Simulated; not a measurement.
**AlHS (triplet): PBE, r2SCAN, PBE0, B3LYP, wB97M-V, B2PLYP over vertical spin and charge gaps, cc-pVTZ**

How well do these functionals follow the top wave-function level for AlHS (triplet) over vertical spin and charge gaps?

Method: cc-pVTZ, all electrons in the functionals, frozen cores in the correlation of double hybrids and RPA; program: unnamed code, Gaussian basis.

To be run: PBE, r2SCAN, PBE0, B3LYP, wB97M-V, B2PLYP, at charge 0, triplet; charge 0, singlet; charge 0, quintet; charge 1, doublet; charge 1, quartet.

19 further runs of the same task are left out: 13 for a known fault of the program, 6 set aside as unsound or not needed.

### 1 What is computed

The geometry is a PBE0/def2-TZVP stationary point (not a proven minimum).

3 atoms, charge 0, spin multiplicity 3.

Atoms are counted from 1 here; the program's logs count them from 0.

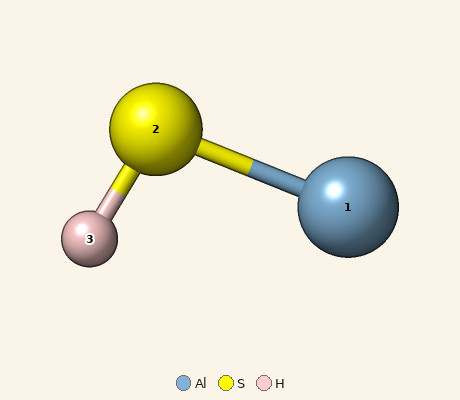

The geometry (aluminium light blue, sulfur yellow, hydrogen pink); atoms are numbered from 1 in the order of the file.

As a file:

```xyz
3
charge 0, multiplicity 3
Al    0.0000    0.0322    1.2065
S     0.0000   -0.0665   -0.9759
H     0.0000    1.2530   -1.2512
```

No dispersion term is added; wB97M-V holds VV10 nonlocal correlation. B3LYP takes the VWN-RPA correlation.

The geometry shown and the zero of energy belong to the point charge 0, triplet. The yardstick, UCCSDT(Q), and other wave-function levels (R restricted, U unrestricted, valence and pair active spaces) come from earlier runs.

### 2 PBE, charge 0, triplet

in.yaml reads:

```yaml
crystal:
  periodic: [false, false, false]
  atoms:
    - {symbol: Al, position_ang: [0.000000, 0.032224, 1.206475]}
    - {symbol: S, position_ang: [0.000000, -0.066502, -0.975876]}
    - {symbol: H, position_ang: [0.000000, 1.252993, -1.251158]}
basis:
  gaussian: {orbitals: cc-pVTZ}
magnetization: {spin_polarized: true, initial_magnetization: 2}
hamiltonian: {xc: {name: PBE}}
output: {orbitals: {seedname: orbitals}}
```

Command:

```
> dft run in.yaml --threads 1 --pin off --events-out ev --progress --plain --max-ram 4096MiB --backend cpu
```

The log of the run, cut to the lines that bear on the results:

```text
Functional definition: PBE
  name "PBE"
  cite "Perdew, Burke & Ernzerhof, Phys. Rev. Lett. 77, 3865 (1996) doi:10.1103/PhysRevLett.77.3865"
  parent pbe
[...]
601 factors; their error is unknown
[...]
mean field -17439.14308470 eV, -640.8766876869 hartree, gradient 2.0e-5 eV, S^2 2.003324; 10 other end points of the search recorded, 0 dependent functions left out
reference -17439.14311742 eV, -640.8766888895 hartree; 16, 14 occupied and 66, 68 virtual orbitals, 601 factors
Total energy: -17439.14311742 eV, -640.8766888895 hartree
```

Wall time 8 s (1 thread of AMD EPYC 7R13, shared host).

From the report: ⟨S²⟩ of the determinant 2.003 (pure triplet: 2.00).

### 3 PBE, charge 0, singlet

in.yaml: that of step 2 with these lines changed.

```diff
@@ -8,3 +8,3 @@
   gaussian: {orbitals: cc-pVTZ}
-magnetization: {spin_polarized: true, initial_magnetization: 2}
+magnetization: {spin_polarized: true, initial_magnetization: 0}
 hamiltonian: {xc: {name: PBE}}
```

Launched as before.

The log of the run, cut to the lines that bear on the results:

```text
Functional definition: PBE
  name "PBE"
  cite "Perdew, Burke & Ernzerhof, Phys. Rev. Lett. 77, 3865 (1996) doi:10.1103/PhysRevLett.77.3865"
  parent pbe
[...]
601 factors; their error is unknown
[...]
mean field -17441.27397852 eV, -640.9549965905 hartree, gradient 4.9e-5 eV, S^2 0.000000; 1 other end points of the search recorded, 0 dependent functions left out
reference -17441.27400659 eV, -640.9549976220 hartree; 15, 15 occupied and 67, 67 virtual orbitals, 601 factors
Total energy: -17441.27400659 eV, -640.9549976220 hartree
```

It took 2.1 s on 1 thread of AMD EPYC 7R13, shared host.

From the report: ⟨S²⟩ of the determinant 0.000 (pure singlet: 0.00).

From charge 0, triplet: -49.1 kcal/mol.

### 4 PBE, charge 0, quintet

in.yaml: that of step 3 with these lines changed.

```diff
@@ -8,3 +8,3 @@
   gaussian: {orbitals: cc-pVTZ}
-magnetization: {spin_polarized: true, initial_magnetization: 0}
+magnetization: {spin_polarized: true, initial_magnetization: 4}
 hamiltonian: {xc: {name: PBE}}
```

Launched as before.

The log of the run, cut to the lines that bear on the results:

```text
Functional definition: PBE
  name "PBE"
  cite "Perdew, Burke & Ernzerhof, Phys. Rev. Lett. 77, 3865 (1996) doi:10.1103/PhysRevLett.77.3865"
  parent pbe
[...]
601 factors; their error is unknown
[...]
mean field -17434.81132643 eV, -640.7174985067 hartree, gradient 1.5e-5 eV, S^2 6.003930; 4 other end points of the search recorded, 0 dependent functions left out
reference -17434.81135932 eV, -640.7174997153 hartree; 17, 13 occupied and 65, 69 virtual orbitals, 601 factors
Total energy: -17434.81135932 eV, -640.7174997153 hartree
```

Wall time 4.1 s (1 thread of AMD EPYC 7R13, shared host).

From the report: ⟨S²⟩ of the determinant 6.004 (pure quintet: 6.00).

From charge 0, triplet: +99.9 kcal/mol.

### 5 PBE, charge 1, doublet

in.yaml: that of step 4 with these lines changed.

```diff
@@ -8,3 +8,4 @@
   gaussian: {orbitals: cc-pVTZ}
-magnetization: {spin_polarized: true, initial_magnetization: 4}
+total_charge: 1
+magnetization: {spin_polarized: true, initial_magnetization: 1}
 hamiltonian: {xc: {name: PBE}}
```

Launched as before.

The log of the run, cut to the lines that bear on the results:

```text
Functional definition: PBE
  name "PBE"
  cite "Perdew, Burke & Ernzerhof, Phys. Rev. Lett. 77, 3865 (1996) doi:10.1103/PhysRevLett.77.3865"
  parent pbe
[...]
601 factors; their error is unknown
[...]
mean field -17432.90127607 eV, -640.6473054505 hartree, gradient 6.3e-5 eV, S^2 0.753647; 3 other end points of the search recorded, 0 dependent functions left out
reference -17432.90131021 eV, -640.6473067053 hartree; 15, 14 occupied and 67, 68 virtual orbitals, 601 factors
Total energy: -17432.90131021 eV, -640.6473067053 hartree
```

Run time: 4.3 s. Hardware: 1 thread of AMD EPYC 7R13, shared host.

From the report: ⟨S²⟩ of the determinant 0.754 (pure doublet: 0.75).

From charge 0, triplet: +143.9 kcal/mol.

### 6 PBE, charge 1, quartet

in.yaml: that of step 5 with these lines changed.

```diff
@@ -9,3 +9,3 @@
 total_charge: 1
-magnetization: {spin_polarized: true, initial_magnetization: 1}
+magnetization: {spin_polarized: true, initial_magnetization: 3}
 hamiltonian: {xc: {name: PBE}}
```

The command is unchanged.

The log of the run, cut to the lines that bear on the results:

```text
Functional definition: PBE
  name "PBE"
  cite "Perdew, Burke & Ernzerhof, Phys. Rev. Lett. 77, 3865 (1996) doi:10.1103/PhysRevLett.77.3865"
  parent pbe
[...]
601 factors; their error is unknown
[...]
mean field -17429.02797314 eV, -640.5049641934 hartree, gradient 1.3e-5 eV, S^2 3.753581; 4 other end points of the search recorded, 0 dependent functions left out
reference -17429.02800973 eV, -640.5049655381 hartree; 16, 13 occupied and 66, 69 virtual orbitals, 601 factors
Total energy: -17429.02800973 eV, -640.5049655381 hartree
```

It took 3.8 s on 1 thread of AMD EPYC 7R13, shared host.

From the report: ⟨S²⟩ of the determinant 3.754 (pure quartet: 3.75).

From charge 0, triplet: +233.3 kcal/mol.

### 7 r2SCAN, charge 0, triplet

in.yaml: that of step 6 with these lines changed.

```diff
@@ -8,5 +8,3 @@
   gaussian: {orbitals: cc-pVTZ}
-total_charge: 1
-magnetization: {spin_polarized: true, initial_magnetization: 3}
-hamiltonian: {xc: {name: PBE}}
-output: {orbitals: {seedname: orbitals}}
+magnetization: {spin_polarized: true, initial_magnetization: 2}
+hamiltonian: {xc: {name: r2SCAN}}
```

The command is unchanged.

The log of the run, cut to the lines that bear on the results:

```text
Functional definition: r2SCAN
  name "r2SCAN"
  cite "Furness, Kaplan, Ning, Perdew & Sun, J. Phys. Chem. Lett. 11, 8208 (2020) doi:10.1021/acs.jpclett.0c02405"
  cite "Furness, Kaplan, Ning, Perdew & Sun, J. Phys. Chem. Lett. 11, 9248 (2020) doi:10.1021/acs.jpclett.0c03077"
  parent r2scan
[...]
601 factors; their error is unknown
[...]
mean field -17446.13278632 eV, -641.1335544839 hartree, gradient 3.0e-5 eV, S^2 2.004458; 4 other end points of the search recorded, 0 dependent functions left out
reference -17446.13279962 eV, -641.1335549723 hartree; 16, 14 occupied and 66, 68 virtual orbitals, 601 factors
Total energy: -17446.13279962 eV, -641.1335549723 hartree
```

It took 11 s on 1 thread of AMD EPYC 7R13, shared host.

From the report: ⟨S²⟩ of the determinant 2.004 (pure triplet: 2.00).

### 8 r2SCAN, charge 0, singlet

in.yaml: that of step 7 with these lines changed.

```diff
@@ -8,3 +8,3 @@
   gaussian: {orbitals: cc-pVTZ}
-magnetization: {spin_polarized: true, initial_magnetization: 2}
+magnetization: {spin_polarized: true, initial_magnetization: 0}
 hamiltonian: {xc: {name: r2SCAN}}
```

Same command.

The log of the run, cut to the lines that bear on the results:

```text
Functional definition: r2SCAN
  name "r2SCAN"
  cite "Furness, Kaplan, Ning, Perdew & Sun, J. Phys. Chem. Lett. 11, 8208 (2020) doi:10.1021/acs.jpclett.0c02405"
  cite "Furness, Kaplan, Ning, Perdew & Sun, J. Phys. Chem. Lett. 11, 9248 (2020) doi:10.1021/acs.jpclett.0c03077"
  parent r2scan
[...]
601 factors; their error is unknown
[...]
mean field -17448.06477951 eV, -641.2045539238 hartree, gradient 3.9e-5 eV, S^2 0.000000; 2 other end points of the search recorded, 0 dependent functions left out
reference -17448.06479085 eV, -641.2045543408 hartree; 15, 15 occupied and 67, 67 virtual orbitals, 601 factors
Total energy: -17448.06479085 eV, -641.2045543408 hartree
```

Wall time 6.5 s (1 thread of AMD EPYC 7R13, shared host).

From the report: ⟨S²⟩ of the determinant 0.000 (pure singlet: 0.00).

From charge 0, triplet: -44.6 kcal/mol.

### 9 r2SCAN, charge 0, quintet

in.yaml: that of step 8 with these lines changed.

```diff
@@ -8,3 +8,4 @@
   gaussian: {orbitals: cc-pVTZ}
-magnetization: {spin_polarized: true, initial_magnetization: 0}
+magnetization: {spin_polarized: true, initial_magnetization: 4}
 hamiltonian: {xc: {name: r2SCAN}}
+output: {forces: true}
```

Launched as before.

The log of the run:

```text
Functional definition: r2SCAN
  name "r2SCAN"
  cite "Furness, Kaplan, Ning, Perdew & Sun, J. Phys. Chem. Lett. 11, 8208 (2020) doi:10.1021/acs.jpclett.0c02405"
  cite "Furness, Kaplan, Ning, Perdew & Sun, J. Phys. Chem. Lett. 11, 9248 (2020) doi:10.1021/acs.jpclett.0c03077"
  parent r2scan
  parameter k0 = 0.174
  parameter k1 = 0.065
  parameter a1 = 4.9479
  exchange = r2scan_x(k0 = k0, k1 = k1, a1 = a1)
  correlation = r2scan_c
601 factors; their error is unknown
mean field evaluation 1: about -17441.3805 eV, gradient 7.3e0 eV
mean field evaluation 2: about -17441.7972 eV, gradient 5.1e0 eV
mean field evaluation 4: about -17441.9919 eV, gradient 3.9e-1 eV
mean field evaluation 8: about -17441.9728 eV, gradient 3.1e-2 eV
mean field evaluation 16: about -17439.3184 eV, gradient 8.9e0 eV
mean field -17441.97281003 eV, -640.9806781749 hartree, gradient 8.6e-5 eV, S^2 6.008083; 3 other end points of the search recorded, 0 dependent functions left out
the calculation of the forces begins
reference -17441.97282216 eV, -640.9806786206 hartree; 17, 13 occupied and 65, 69 virtual orbitals, 601 factors
Total energy: -17441.97282216 eV, -640.9806786206 hartree
Atom 0 at     0.000000     0.032224     1.206475 Å, force     0.000000    -0.220506     2.533124 eV/Å
Atom 1 at     0.000000    -0.066502    -0.975876 Å, force    -0.000000    -0.446306    -1.839778 eV/Å
Atom 2 at     0.000000     1.252993    -1.251158 Å, force     0.000000     0.666813    -0.693347 eV/Å
Dipole moment:    -0.000000     0.198792    -0.675501 e Å
```

Wall time 8.5 s (1 thread of AMD EPYC 7R13, shared host).

From the report: ⟨S²⟩ of the determinant 6.008 (pure quintet: 6.00).

From charge 0, triplet: +95.9 kcal/mol.

### 10 r2SCAN, charge 1, doublet

in.yaml: that of step 9 with these lines changed.

```diff
@@ -8,4 +8,4 @@
   gaussian: {orbitals: cc-pVTZ}
-magnetization: {spin_polarized: true, initial_magnetization: 4}
+total_charge: 1
+magnetization: {spin_polarized: true, initial_magnetization: 1}
 hamiltonian: {xc: {name: r2SCAN}}
-output: {forces: true}
```

Same command.

The log of the run, cut to the lines that bear on the results:

```text
Functional definition: r2SCAN
  name "r2SCAN"
  cite "Furness, Kaplan, Ning, Perdew & Sun, J. Phys. Chem. Lett. 11, 8208 (2020) doi:10.1021/acs.jpclett.0c02405"
  cite "Furness, Kaplan, Ning, Perdew & Sun, J. Phys. Chem. Lett. 11, 9248 (2020) doi:10.1021/acs.jpclett.0c03077"
  parent r2scan
[...]
601 factors; their error is unknown
[...]
mean field -17439.75801992 eV, -640.8992861394 hartree, gradient 3.2e-5 eV, S^2 0.757773; 3 other end points of the search recorded, 0 dependent functions left out
reference -17439.75803359 eV, -640.8992866420 hartree; 15, 14 occupied and 67, 68 virtual orbitals, 601 factors
Total energy: -17439.75803359 eV, -640.8992866420 hartree
```

Run time: 10 s. Hardware: 1 thread of AMD EPYC 7R13, shared host.

From the report: ⟨S²⟩ of the determinant 0.758 (pure doublet: 0.75).

From charge 0, triplet: +147.0 kcal/mol.

### 11 r2SCAN, charge 1, quartet

in.yaml: that of step 10 with these lines changed.

```diff
@@ -9,3 +9,3 @@
 total_charge: 1
-magnetization: {spin_polarized: true, initial_magnetization: 1}
+magnetization: {spin_polarized: true, initial_magnetization: 3}
 hamiltonian: {xc: {name: r2SCAN}}
```

The command is unchanged.

The log of the run, cut to the lines that bear on the results:

```text
Functional definition: r2SCAN
  name "r2SCAN"
  cite "Furness, Kaplan, Ning, Perdew & Sun, J. Phys. Chem. Lett. 11, 8208 (2020) doi:10.1021/acs.jpclett.0c02405"
  cite "Furness, Kaplan, Ning, Perdew & Sun, J. Phys. Chem. Lett. 11, 9248 (2020) doi:10.1021/acs.jpclett.0c03077"
  parent r2scan
[...]
601 factors; their error is unknown
[...]
mean field -17436.08464145 eV, -640.7642919706 hartree, gradient 4.2e-6 eV, S^2 3.757452; 4 other end points of the search recorded, 0 dependent functions left out
reference -17436.08465542 eV, -640.7642924839 hartree; 16, 13 occupied and 66, 69 virtual orbitals, 601 factors
Total energy: -17436.08465542 eV, -640.7642924839 hartree
```

It took 11 s on 1 thread of AMD EPYC 7R13, shared host.

From the report: ⟨S²⟩ of the determinant 3.757 (pure quartet: 3.75).

From charge 0, triplet: +231.7 kcal/mol.

### 12 PBE0, charge 0, triplet

in.yaml: that of step 11 with these lines changed.

```diff
@@ -8,4 +8,4 @@
   gaussian: {orbitals: cc-pVTZ}
-total_charge: 1
-magnetization: {spin_polarized: true, initial_magnetization: 3}
-hamiltonian: {xc: {name: r2SCAN}}
+magnetization: {spin_polarized: true, initial_magnetization: 2}
+hamiltonian: {xc: {name: PBE0}}
+output: {orbitals: {seedname: orbitals}}
```

Same command.

The log of the run, cut to the lines that bear on the results:

```text
Functional definition: PBE0
  name "PBE0"
  cite "Adamo & Barone, J. Chem. Phys. 110, 6158 (1999) doi:10.1063/1.478522"
  cite "Perdew, Burke & Ernzerhof, Phys. Rev. Lett. 77, 3865 (1996) doi:10.1103/PhysRevLett.77.3865"
  parent pbe
[...]
629 factors; their error is unknown
[...]
mean field -17440.67736076 eV, -640.9330712923 hartree, gradient 1.7e-5 eV, S^2 2.003661; 1 other end points of the search recorded, 0 dependent functions left out
reference -17440.67738539 eV, -640.9330721974 hartree; 16, 14 occupied and 66, 68 virtual orbitals, 629 factors
Total energy: -17440.67738539 eV, -640.9330721974 hartree
```

It took 3.1 s on 1 thread of AMD EPYC 7R13, shared host.

From the report: ⟨S²⟩ of the determinant 2.004 (pure triplet: 2.00).

### 13 PBE0, charge 0, singlet

in.yaml: that of step 12 with these lines changed.

```diff
@@ -8,3 +8,3 @@
   gaussian: {orbitals: cc-pVTZ}
-magnetization: {spin_polarized: true, initial_magnetization: 2}
+magnetization: {spin_polarized: true, initial_magnetization: 0}
 hamiltonian: {xc: {name: PBE0}}
```

Same command.

The log of the run, cut to the lines that bear on the results:

```text
Functional definition: PBE0
  name "PBE0"
  cite "Adamo & Barone, J. Chem. Phys. 110, 6158 (1999) doi:10.1063/1.478522"
  cite "Perdew, Burke & Ernzerhof, Phys. Rev. Lett. 77, 3865 (1996) doi:10.1103/PhysRevLett.77.3865"
  parent pbe
[...]
629 factors; their error is unknown
[...]
mean field -17442.78318676 eV, -641.0104589704 hartree, gradient 5.9e-5 eV, S^2 0.000000; 2 other end points of the search recorded, 0 dependent functions left out
reference -17442.78320767 eV, -641.0104597387 hartree; 15, 15 occupied and 67, 67 virtual orbitals, 629 factors
Total energy: -17442.78320767 eV, -641.0104597387 hartree
```

Run time: 2.9 s. Hardware: 1 thread of AMD EPYC 7R13, shared host.

From the report: ⟨S²⟩ of the determinant 0.000 (pure singlet: 0.00).

From charge 0, triplet: -48.6 kcal/mol.

(Part 1 of 3 ends here.)
